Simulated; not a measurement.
# Si_Y in Y2S3 (Pnma), charge +1

How does the lattice of Y2S3 (Pnma) respond to Si_Y at charge +1, and which states lie at the filling edge? The model is a cell of 60 host atoms with 1 Y taken out and 1 Si put in.

Method: plane-wave PAW DFT, PBEsol; relaxation and single points of a defect supercell at fixed charge in a uniform background.

## 1. Set-up

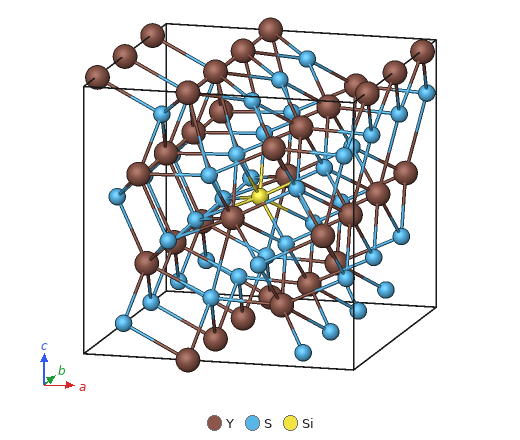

Start, viewed slightly off an axis; yttrium brown, sulfur blue, silicon yellow. Some periodic images of atoms are drawn too.

The cell holds 60 atoms: 23 Y, 36 S and 1 Si. Cell: a = 10.539 Å, b = 11.486 Å, c = 10.284 Å, α = 90.0°, β = 90.0°, γ = 90.0°. It derives from Y2S3 (space group Pnma). Nearest the centre at fractional (0.307, 0.417, 0.503): Si27 at 0.00 Å, S11 at 2.80 Å, S31 at 2.80 Å, S19 at 2.80 Å, S39 at 2.80 Å, S14 at 2.81 Å, S34 at 2.81 Å, S29 at 2.81 Å. The cell carries charge +1.

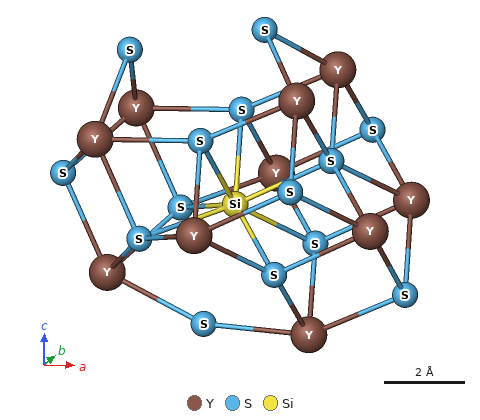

The atoms within 5 Å of the centre.

Structure file:

```xyz
60
Lattice="10.5385 0.0000 0.0000 0.0000 11.4860 0.0000 0.0000 0.0000 10.2840" Properties=species:S:1:pos:R:3 pbc="T T T"
Y     5.1590    0.9572    1.9235
Y    10.4283    0.9572    3.2185
Y     5.3795    2.8715    8.3606
Y     0.1102    2.8715    7.0655
Y     7.3043    2.8715    5.1152
Y     2.0350    2.8715    0.0268
Y     3.2342    0.9572    5.1689
Y     8.5035    0.9572   10.2572
S     5.7479    0.9572    6.4352
S     0.4786    0.9572    8.9909
S     4.7907    2.8715    3.8488
S    10.0600    2.8715    1.2932
S     6.5346    2.8715    0.5723
S     1.2653    2.8715    4.5697
S     4.0039    0.9572    9.7117
S     9.2732    0.9572    5.7144
S     7.6761    0.9572    3.1003
S     2.4068    0.9572    2.0417
S     2.8625    2.8715    7.1837
S     8.1317    2.8715    8.2424
Y     5.1590    4.7858    1.9235
Y    10.4283    4.7858    3.2185
Y     5.3795    6.7002    8.3606
Y     0.1102    6.7002    7.0655
Y     7.3043    6.7002    5.1152
Y     2.0350    6.7002    0.0268
Si    3.2342    4.7858    5.1689
Y     8.5035    4.7858   10.2572
S     5.7479    4.7858    6.4352
S     0.4786    4.7858    8.9909
S     4.7907    6.7002    3.8488
S    10.0600    6.7002    1.2932
S     6.5346    6.7002    0.5723
S     1.2653    6.7002    4.5697
S     4.0039    4.7858    9.7117
S     9.2732    4.7858    5.7144
S     7.6761    4.7858    3.1003
S     2.4068    4.7858    2.0417
S     2.8625    6.7002    7.1837
S     8.1317    6.7002    8.2424
Y     5.1590    8.6145    1.9235
Y    10.4283    8.6145    3.2185
Y     5.3795   10.5289    8.3606
Y     0.1102   10.5289    7.0655
Y     7.3043   10.5289    5.1152
Y     2.0350   10.5289    0.0268
Y     3.2342    8.6145    5.1689
Y     8.5035    8.6145   10.2572
S     5.7479    8.6145    6.4352
S     0.4786    8.6145    8.9909
S     4.7907   10.5289    3.8488
S    10.0600   10.5289    1.2932
S     6.5346   10.5289    0.5723
S     1.2653   10.5289    4.5697
S     4.0039    8.6145    9.7117
S     9.2732    8.6145    5.7144
S     7.6761    8.6145    3.1003
S     2.4068    8.6145    2.0417
S     2.8625   10.5289    7.1837
S     8.1317   10.5289    8.2424
```

Known beforehand: the electronic dielectric constant, (8.76, 8.51, 9.09), and the static one, (17.61, 17.53, 18.94), computed on the host (DFPT, PBEsol).

The cell's shortest repeat is 10.3 Å.

## 2. Relaxing the atoms, PBEsol

Random displacements of about 0.08 Å break the site symmetry at the start, so that the relaxation can reach a distorted minimum if there is one. Forces are taken at one point at (¼, ¼, ¼). The cell holds 1 electron fewer than the neutral one, with a uniform background that keeps it neutral on the whole.

qp1.relax/input.yaml

```yaml
crystal:
  lattice:
    - [10.5385497, 0.0, 0.0]
    - [0.0, 11.48603221, 0.0]
    - [0.0, 0.0, 10.2840407]
  atoms:
    - { symbol: "Y", position: [0.48953918, 0.08333333, 0.18703628] }
    - { symbol: "Y", position: [0.98953918, 0.08333333, 0.31296372] }
    - { symbol: "Y", position: [0.51046082, 0.25, 0.81296372] }
    - { symbol: "Y", position: [0.01046082, 0.25, 0.68703628] }
    - { symbol: "Y", position: [0.69310529, 0.25, 0.49738964] }
    - { symbol: "Y", position: [0.19310529, 0.25, 0.00261036] }
    - { symbol: "Y", position: [0.30689471, 0.08333333, 0.50261036] }
    - { symbol: "Y", position: [0.80689471, 0.08333333, 0.99738964] }
    - { symbol: S, position: [0.54541285, 0.08333333, 0.62574732] }
    - { symbol: S, position: [0.04541285, 0.08333333, 0.87425268] }
    - { symbol: S, position: [0.45458715, 0.25, 0.37425268] }
    - { symbol: S, position: [0.95458715, 0.25, 0.12574732] }
    - { symbol: S, position: [0.62006841, 0.25, 0.05565344] }
    - { symbol: S, position: [0.12006841, 0.25, 0.44434656] }
    - { symbol: S, position: [0.37993159, 0.08333333, 0.94434656] }
    - { symbol: S, position: [0.87993159, 0.08333333, 0.55565344] }
    - { symbol: S, position: [0.72838165, 0.08333333, 0.30147189] }
    - { symbol: S, position: [0.22838165, 0.08333333, 0.19852811] }
    - { symbol: S, position: [0.27161835, 0.25, 0.69852811] }
    - { symbol: S, position: [0.77161835, 0.25, 0.80147189] }
    - { symbol: "Y", position: [0.48953918, 0.41666667, 0.18703628] }
    - { symbol: "Y", position: [0.98953918, 0.41666667, 0.31296372] }
    - { symbol: "Y", position: [0.51046082, 0.58333333, 0.81296372] }
    - { symbol: "Y", position: [0.01046082, 0.58333333, 0.68703628] }
    - { symbol: "Y", position: [0.69310529, 0.58333333, 0.49738964] }
    - { symbol: "Y", position: [0.19310529, 0.58333333, 0.00261036] }
    - { symbol: Si, position: [0.30689471, 0.41666667, 0.50261036] }
    - { symbol: "Y", position: [0.80689471, 0.41666667, 0.99738964] }
    - { symbol: S, position: [0.54541285, 0.41666667, 0.62574732] }
    - { symbol: S, position: [0.04541285, 0.41666667, 0.87425268] }
    - { symbol: S, position: [0.45458715, 0.58333333, 0.37425268] }
    - { symbol: S, position: [0.95458715, 0.58333333, 0.12574732] }
    - { symbol: S, position: [0.62006841, 0.58333333, 0.05565344] }
    - { symbol: S, position: [0.12006841, 0.58333333, 0.44434656] }
    - { symbol: S, position: [0.37993159, 0.41666667, 0.94434656] }
    - { symbol: S, position: [0.87993159, 0.41666667, 0.55565344] }
    - { symbol: S, position: [0.72838165, 0.41666667, 0.30147189] }
    - { symbol: S, position: [0.22838165, 0.41666667, 0.19852811] }
    - { symbol: S, position: [0.27161835, 0.58333333, 0.69852811] }
    - { symbol: S, position: [0.77161835, 0.58333333, 0.80147189] }
    - { symbol: "Y", position: [0.48953918, 0.75, 0.18703628] }
    - { symbol: "Y", position: [0.98953918, 0.75, 0.31296372] }
    - { symbol: "Y", position: [0.51046082, 0.91666667, 0.81296372] }
    - { symbol: "Y", position: [0.01046082, 0.91666667, 0.68703628] }
    - { symbol: "Y", position: [0.69310529, 0.91666667, 0.49738964] }
    - { symbol: "Y", position: [0.19310529, 0.91666667, 0.00261036] }
    - { symbol: "Y", position: [0.30689471, 0.75, 0.50261036] }
    - { symbol: "Y", position: [0.80689471, 0.75, 0.99738964] }
    - { symbol: S, position: [0.54541285, 0.75, 0.62574732] }
    - { symbol: S, position: [0.04541285, 0.75, 0.87425268] }
    - { symbol: S, position: [0.45458715, 0.91666667, 0.37425268] }
    - { symbol: S, position: [0.95458715, 0.91666667, 0.12574732] }
    - { symbol: S, position: [0.62006841, 0.91666667, 0.05565344] }
    - { symbol: S, position: [0.12006841, 0.91666667, 0.44434656] }
    - { symbol: S, position: [0.37993159, 0.75, 0.94434656] }
    - { symbol: S, position: [0.87993159, 0.75, 0.55565344] }
    - { symbol: S, position: [0.72838165, 0.75, 0.30147189] }
    - { symbol: S, position: [0.22838165, 0.75, 0.19852811] }
    - { symbol: S, position: [0.27161835, 0.91666667, 0.69852811] }
    - { symbol: S, position: [0.77161835, 0.91666667, 0.80147189] }
  host:
    repeats: [1, 3, 1]
    atoms:
      - { symbol: "Y", position: [0.48953918, 0.25, 0.18703628] }
      - { symbol: "Y", position: [0.98953918, 0.25, 0.31296372] }
      # ... 18 more atoms of the perfect host
total_charge: 1
basis:
  ecutwfc: 420
  xc_grid: 2
hamiltonian:
  xc: pbesol
kpoints:
  mp_grid: { grid: [1, 1, 1], shift: [0.25, 0.25, 0.25] }
scf:
  occupations: { method: fixed }
  max_iter: 100
output:
  forces: true
  charged_corrections:
    epsilon: [8.76, 8.51, 9.09]
    static_epsilon: [17.61, 17.53, 18.94]
    defect_position: [0.308155, 0.416667, 0.504586]
relax:
  f_tol: 0.02
  max_steps: 80
  random_displacement: { amplitude: 0.08, seed: 4651 }
checkpoint:
  write: "../qp1.relax.run"
  compress: false
  write_wavefunctions: true
  write_every: 100000
```

Started as:

```
dft run input.yaml --threads 4 --pin off --max-ram 6594MiB --backend cpu --events-out ev --progress --plain --runs-dir out
```

Numbers of over 12 decimals in the logs are rounded to 6 here.

The program printed:

```text
[... repeated set-up lines and file paths are left out, and long positions are rounded to six places ...]
Engine: dft, x86_64-unknown-linux-gnu
Pseudopotentials: kind: paw
Pseudopotential: Y, paw, valence charge 11, recommended cutoff 420 eV (normal), Y.paw
Pseudopotential: S, paw, valence charge 6, recommended cutoff 420 eV (normal), S.paw
Pseudopotential: Si, paw, valence charge 4, recommended cutoff 420 eV (normal), Si.paw
Functional definition: PBEsol
  exchange = pbesol_x
  correlation = pbesol_c
Crystal: 60 atoms, lattice volume = 1244.843 Å³
Basis set: ecut = 420 eV, 24355 PW (Γ), exchange–correlation on 144×160×144 points (8 copies of the dense FFT grid, shifted against one another)
Bands: 296, of which v1, the nominal top of the filled ones, is band 236 counted from 1 (235 counted from 0)
Symmetry: 1 space group operations
k-points: 1
Non-local potential: Y, projectors of the file, l = 0: 3, l = 1: 2, l = 2: 2, l = 3: 1
Non-local potential: S, projectors of the file, l = 0: 2, l = 1: 2, l = 2: 2
Non-local potential: Si, projectors of the file, l = 0: 2, l = 1: 2, l = 2: 2
PAW form: soft (Blöchl's): semilocal exchange-correlation on the pseudo side does not see the compensation charge
PAW frozen core: Y, regenerated for the run's functional, and the local potential with it (the file was generated under x = pbe(κ = 0.804, μ = 0.219515), c = pbe(β = 0.066725))
PAW frozen core: S, regenerated for the run's functional, and the local potential with it (the file was generated under x = pbe(κ = 0.804, μ = 0.219515), c = pbe(β = 0.066725))
PAW frozen core: Si, regenerated for the run's functional, and the local potential with it (the file was generated under x = pbe(κ = 0.804, μ = 0.219515), c = pbe(β = 0.066725))
PAW one-centre angular grid: Y, 590 points (default); XC on 64 Gauss nodes
PAW one-centre angular grid: S, 110 points (default); XC on 64 Gauss nodes
PAW one-centre angular grid: Si, 110 points (default); XC on 64 Gauss nodes
Initial density: superposition of atomic densities (neutral atoms scaled as one to the charged cell's electrons: chi_scale 0, normalization atom), corrected by the library's trained network
Initial wavefunctions: pseudopotential atomic-orbital guess
Functional: x = pbesol(κ = 0.804, μ = 0.123457), c = pbesol(β = 0.046)
SCF iter   1: F=—  HF=-119895.866390 eV  |F-HF|=—  |Δ(HF+E_count)|=         —  Δρ=7.54e-3  dr2=1.37e0  ethr=1.77e-3  ⟨swp⟩=4.0  Hψ=945  notcnv=0  defer=58
preconditioner: auto → Resta (q_TF=auto, 2.321 Å⁻¹)  ε∞=5.9  [insulator: Δε(μ)=0.088 eV  Ē_g=8.039 eV  n_scr=260 (ndim 8)  ℏωp=17.9 eV  f_vac=0.000  ε∞_Penn≈5.9]
SCF iter   2: F=—  HF=-119895.583319 eV  |F-HF|=—  |Δ(HF+E_count)|=   2.83e-1  Δρ=3.05e-3  dr2=2.70e-1  ethr=2.90e-4  ⟨swp⟩=2.0  Hψ=420  notcnv=0  defer=58
SCF iter   3: F=—  HF=-119895.583374 eV  |F-HF|=—  |Δ(HF+E_count)|=   5.57e-5  Δρ=2.45e-3  dr2=2.27e-1  ethr=5.72e-5  ⟨swp⟩=2.0  Hψ=350  notcnv=0  defer=58
SCF iter   4: F=—  HF=-119895.560879 eV  |F-HF|=—  |Δ(HF+E_count)|=   2.25e-2  Δρ=1.00e-3  dr2=2.42e-2  ethr=4.81e-5  ⟨swp⟩=1.0  Hψ=315  notcnv=0  defer=58
SCF iter   5: F=—  HF=-119895.562290 eV  |F-HF|=—  |Δ(HF+E_count)|=   1.41e-3  Δρ=1.22e-3  dr2=7.00e-2  ethr=5.13e-6  ⟨swp⟩=2.0  Hψ=350  notcnv=0  defer=58  recentre
SCF iter   6: F=—  HF=-119895.560819 eV  |F-HF|=—  |Δ(HF+E_count)|=   1.47e-3  Δρ=6.44e-4  dr2=1.64e-2  ethr=5.13e-6  ⟨swp⟩=2.0  Hψ=349  notcnv=0  defer=58
SCF iter   7: F=—  HF=-119895.559791 eV  |F-HF|=—  |Δ(HF+E_count)|=   1.03e-3  Δρ=1.22e-4  dr2=5.72e-4  ethr=3.46e-6  ⟨swp⟩=2.0  Hψ=241  notcnv=0  defer=56
SCF iter   8: F=—  HF=-119895.560342 eV  |F-HF|=—  |Δ(HF+E_count)|=   5.50e-4  Δρ=3.19e-5  dr2=2.85e-5  ethr=1.21e-7  ⟨swp⟩=2.0  Hψ=348  notcnv=0  defer=56
SCF iter   9: F=-119895.560341 eV  HF=-119895.560343 eV  |F-HF|=1.40e-6  |Δ(HF+E_count)|=   1.24e-6  Δρ=1.21e-5  dr2=3.38e-6  ethr=2.12e-9  ⟨swp⟩=4.0  Hψ=762  notcnv=0
SCF 1 converged in 9 iterations: F = -119895.560341 eV  dr2 = 3.38e-6
  greatest PAW one-centre occupation: 0.993 electrons in one spin orbital (limit 2), on the Y atom at site 21 (counted from 0), in its partial waves of l = 0
relax step   1: F+E_penalty+E_count = -119895.56034145 eV  Δ(F+E_penalty+E_count) = +0.000e0 eV  max|allowed force component| = 1.084e0 eV/Å  Δτ_max = 0.0000 Å  (9 SCF iters, dr2 threshold 1.00e-5 eV, accepted)
[... the SCF cycles and remarks between the steps are left out from here to the last step ...]
relax step   2: F+E_penalty+E_count = -119896.49688144 eV  Δ(F+E_penalty+E_count) = -9.365e-1 eV  max|allowed force component| = 9.475e-1 eV/Å  Δτ_max = 0.1949 Å  (7 SCF iters, dr2 threshold 7.34e-5 eV, accepted)
relax step   3: F+E_penalty+E_count = -119897.22264019 eV  Δ(F+E_penalty+E_count) = -7.258e-1 eV  max|allowed force component| = 1.074e0 eV/Å  Δτ_max = 0.2000 Å  (12 SCF iters, dr2 threshold 5.61e-5 eV, accepted)
relax step   4: F+E_penalty+E_count = -119897.63260877 eV  Δ(F+E_penalty+E_count) = -4.100e-1 eV  max|allowed force component| = 9.150e-1 eV/Å  Δτ_max = 0.1951 Å  (10 SCF iters, dr2 threshold 1.00e-4 eV, accepted)
relax step   5: F+E_penalty+E_count = -119898.05615506 eV  Δ(F+E_penalty+E_count) = -4.235e-1 eV  max|allowed force component| = 7.354e-1 eV/Å  Δτ_max = 0.1952 Å  (6 SCF iters, dr2 threshold 1.00e-4 eV, accepted)
relax step   6: F+E_penalty+E_count = -119898.24750203 eV  Δ(F+E_penalty+E_count) = -1.913e-1 eV  max|allowed force component| = 9.027e-1 eV/Å  Δτ_max = 0.1972 Å  (5 SCF iters, dr2 threshold 1.00e-4 eV, accepted)
relax step   7: F+E_penalty+E_count = -119898.34880348 eV  Δ(F+E_penalty+E_count) = -1.013e-1 eV  max|allowed force component| = 3.625e-1 eV/Å  Δτ_max = 0.1127 Å  (5 SCF iters, dr2 threshold 1.00e-4 eV, accepted)
relax step   8: F+E_penalty+E_count = -119898.39770503 eV  Δ(F+E_penalty+E_count) = -4.890e-2 eV  max|allowed force component| = 1.762e-1 eV/Å  Δτ_max = 0.0690 Å  (5 SCF iters, dr2 threshold 2.12e-5 eV, accepted)
relax step   9: F+E_penalty+E_count = -119898.46644290 eV  Δ(F+E_penalty+E_count) = -6.874e-2 eV  max|allowed force component| = 3.212e-1 eV/Å  Δτ_max = 0.1795 Å  (6 SCF iters, dr2 threshold 5.01e-6 eV, accepted)
relax step  10: F+E_penalty+E_count = -119898.50246174 eV  Δ(F+E_penalty+E_count) = -3.602e-2 eV  max|allowed force component| = 6.421e-1 eV/Å  Δτ_max = 0.0866 Å  (5 SCF iters, dr2 threshold 2.44e-5 eV, accepted)
relax step  11: F+E_penalty+E_count = -119898.62740857 eV  Δ(F+E_penalty+E_count) = -1.249e-1 eV  max|allowed force component| = 2.513e-1 eV/Å  Δτ_max = 0.2000 Å  (5 SCF iters, dr2 threshold 1.00e-4 eV, accepted)
relax step  12: F+E_penalty+E_count = -119898.63281511 eV  Δ(F+E_penalty+E_count) = -5.407e-3 eV  max|allowed force component| = 1.750e-1 eV/Å  Δτ_max = 0.0963 Å  (5 SCF iters, dr2 threshold 9.67e-6 eV, accepted)
relax step  13: F+E_penalty+E_count = -119898.64685226 eV  Δ(F+E_penalty+E_count) = -1.404e-2 eV  max|allowed force component| = 1.558e-1 eV/Å  Δτ_max = 0.0604 Å  (5 SCF iters, dr2 threshold 4.69e-6 eV, accepted)
relax step  14: F+E_penalty+E_count = -119898.64885955 eV  Δ(F+E_penalty+E_count) = -2.007e-3 eV  max|allowed force component| = 3.945e-2 eV/Å  Δτ_max = 0.0169 Å  (4 SCF iters, dr2 threshold 1.18e-5 eV, accepted)
SCF iter   1: F=—  HF=-119898.649104 eV  |F-HF|=—  |Δ(HF+E_count)|=         —  Δρ=2.22e-4  dr2=7.55e-4  ethr=2.10e-6  ⟨swp⟩=5.0  Hψ=549  notcnv=0  defer=58
SCF iter   2: F=—  HF=-119898.648948 eV  |F-HF|=—  |Δ(HF+E_count)|=   1.56e-4  Δρ=1.16e-4  dr2=1.64e-4  ethr=1.60e-7  ⟨swp⟩=2.0  Hψ=514  notcnv=0  defer=58
SCF iter   3: F=—  HF=-119898.648920 eV  |F-HF|=—  |Δ(HF+E_count)|=   2.73e-5  Δρ=2.02e-5  dr2=4.96e-6  ethr=3.48e-8  ⟨swp⟩=2.0  Hψ=443  notcnv=0  defer=52
SCF iter   4: F=—  HF=-119898.649433 eV  |F-HF|=—  |Δ(HF+E_count)|=   5.13e-4  Δρ=3.86e-6  dr2=2.68e-7  ethr=1.05e-9  ⟨swp⟩=2.0  Hψ=457  notcnv=0  defer=52
SCF iter   5: F=-119898.649433 eV  HF=-119898.649433 eV  |F-HF|=4.45e-9  |Δ(HF+E_count)|=   2.34e-8  Δρ=1.10e-6  dr2=2.44e-8  ethr=2.12e-11  ⟨swp⟩=4.0  Hψ=880  notcnv=0
SCF 15 converged in 5 iterations: F = -119898.649433 eV  dr2 = 2.44e-8
relax step  15: F+E_penalty+E_count = -119898.64943315 eV  Δ(F+E_penalty+E_count) = -5.736e-4 eV  max|allowed force component| = 1.666e-2 eV/Å  Δτ_max = 0.0096 Å  (5 SCF iters, accepted)
NSCF: frozen V_eff on 1 k-points
the band table was solved once a step of the walk had ended and its energy, with any forces and stress, was formed, with the checks that follow a solve (1321 applications of the Hamiltonian). They found nothing against the state; [...]
SCF converged after 5 iterations
Free energy (F): -119898.649433 eV
Harris-Foulkes:  -119898.649433 eV  (|F-HF|=4.45e-9)
Internal energy: -119898.649433 eV  (E = F + TS)
E sigma→0 (E₀):  -119898.649433 eV
Fermi energy:    8.960035 eV
--- Per-component energies (eV) ---
  E_band       = -2059.368776
  E_kinetic    = 10951.256050
  E_local      = -16631.985451  (includes V_loc(G=0)·N_el)
  E_nonlocal   = 2223.800948
  E_hartree    = 5325.248174
  E_xc         = -7516.723330
  E_vxc        = -7819.571449  (∫ρ·V_xc dr)
  E_paw        = -85315.898292  (= ΣΔE_a)
  E_vpaw       = -1433.363625  (= ΣTr[D̂ρ^β])
  E_aug_tail   = 0.000118  (compensation charges beyond the density's cutoff)
  E_ewald      = -28940.031160
  E_core_change = 5.683509  (= ΣΔE_core)
  E_smearing   = -0.000000  (= −TS)
  E_closure    = 0.000000  (closes the sum)
  E_deformation_potential = 16.695727  (in the stress; not in F)
  Σ components = -119898.649433   (vs F -119898.649433, Δ=0.00e0)
--- Forces (eV/Å), atoms counted from 1 ---
  atom   1  Y      0.00134147    -0.00019013     0.00235930
  atom   2  Y      0.00003332    -0.00088148    -0.00030543
  [... 8 atoms left out ...]
  atom  11  S      0.00160067    -0.00904977     0.00274074
  [... 2 atoms left out ...]
  atom  14  S     -0.00166863    -0.00080281    -0.00175045
  [... 4 atoms left out ...]
  atom  19  S      0.00309525     0.00465422    -0.00731706
  [... 1 atom left out ...]
  atom  21  Y     -0.00339416     0.00633564    -0.00698389
  [... 5 atoms left out ...]
  atom  27  Si    -0.00137360    -0.00307016    -0.00508546
  [... 1 atom left out ...]
  atom  29  S     -0.00780422     0.00140655    -0.00450493
  [... 1 atom left out ...]
  atom  31  S     -0.00138940     0.00012725    -0.00023156
  [... 2 atoms left out ...]
  atom  34  S      0.00224976    -0.00189442    -0.00222602
  [... 3 atoms left out ...]
  atom  38  S      0.00221758     0.00059614     0.00169537
  atom  39  S     -0.01666206    -0.00851653     0.00331858
  [... 21 atoms left out ...]
  max |Σ_I F_I| component: 2.81e-5 eV/Å
--- Charged-cell corrections in eV (Makov–Payne, q = +1.000 e, ε = [17.610, 17.530, 18.940]) ---
  F (periodic)     = -119898.649433  (uncorrected; the corrections below are reported, never added to it)
  E_corr1          = +0.104802  (monopole, q²α_M/2ε̄L, of the cell on which ε is isotropic)
  F Makov-Payne    = -119898.544631  (F + E_corr1; no measured alignment; for a localised charge, not one spread in a band: unchecked)
  no potential alignment in this run, which stands beside a crystal: run the host's input off dft write-host-input, and read the two finished runs by dft place-levels (neither reads a slab, a wire or a sheet, whose cell leaves a vacuum)
--- Band table (eV) ---
  k-point 0: bands = ["-32.9270", "-32.9185", "-32.8479", "-32.8382", [... 288 left out ...] "13.4491", "13.4780", "13.4994", "13.5208"]
--- Relaxed structure (15 steps of the walk, 15 accepted, 0 SCFs on fresh bases) ---
  F+E_penalty+E_count = -119898.64943315 eV   max|allowed force component| = 1.666e-2 eV/Å
  atoms:
    - { symbol: Y, position: [0.488921, 0.078696, 0.179895] }
    - { symbol: Y, position: [0.986017, 0.085519, 0.314597] }
    [... 8 atoms left out ...]
    - { symbol: S, position: [0.429833, 0.284094, 0.405725] }
    [... 2 atoms left out ...]
    - { symbol: S, position: [0.115539, 0.245399, 0.447730] }
    [... 4 atoms left out ...]
    - { symbol: S, position: [0.285334, 0.249470, 0.697618] }
    [... 1 atom left out ...]
    - { symbol: Y, position: [0.485016, 0.423215, 0.191725] }
    [... 5 atoms left out ...]
    - { symbol: Si, position: [0.367774, 0.385779, 0.580937] }
    [... 1 atom left out ...]
    - { symbol: S, position: [0.562679, 0.413691, 0.640011] }
    [... 1 atom left out ...]
    - { symbol: S, position: [0.458358, 0.590754, 0.367460] }
    [... 2 atoms left out ...]
    - { symbol: S, position: [0.111345, 0.592788, 0.440632] }
    [... 3 atoms left out ...]
    - { symbol: S, position: [0.223466, 0.417742, 0.192336] }
    - { symbol: S, position: [0.291844, 0.546800, 0.660584] }
    [... 21 atoms left out ...]
```

Elapsed: 67 s, on 4 threads of AMD EPYC 9R45, shared host; peak memory 2.3 GiB.

(Part 1 of 3 ends here.)

[Logs are printed without paths, hosts, clocks, repeated set-up lines and the standing remarks that a program may print on its own settings, such as how far it seeks lower states.]

[Hosts, paths, dates, database ids (printed as entryN), source tags and the programs' standing remarks are cut or masked in the printed files.]

[A defect's name tells the site on which it was built; relaxed atoms can leave that site.]

[For some hosts the program warned that the k-mesh of the response run may be too coarse for force constants and the static dielectric constant; such warnings are not shown here.]
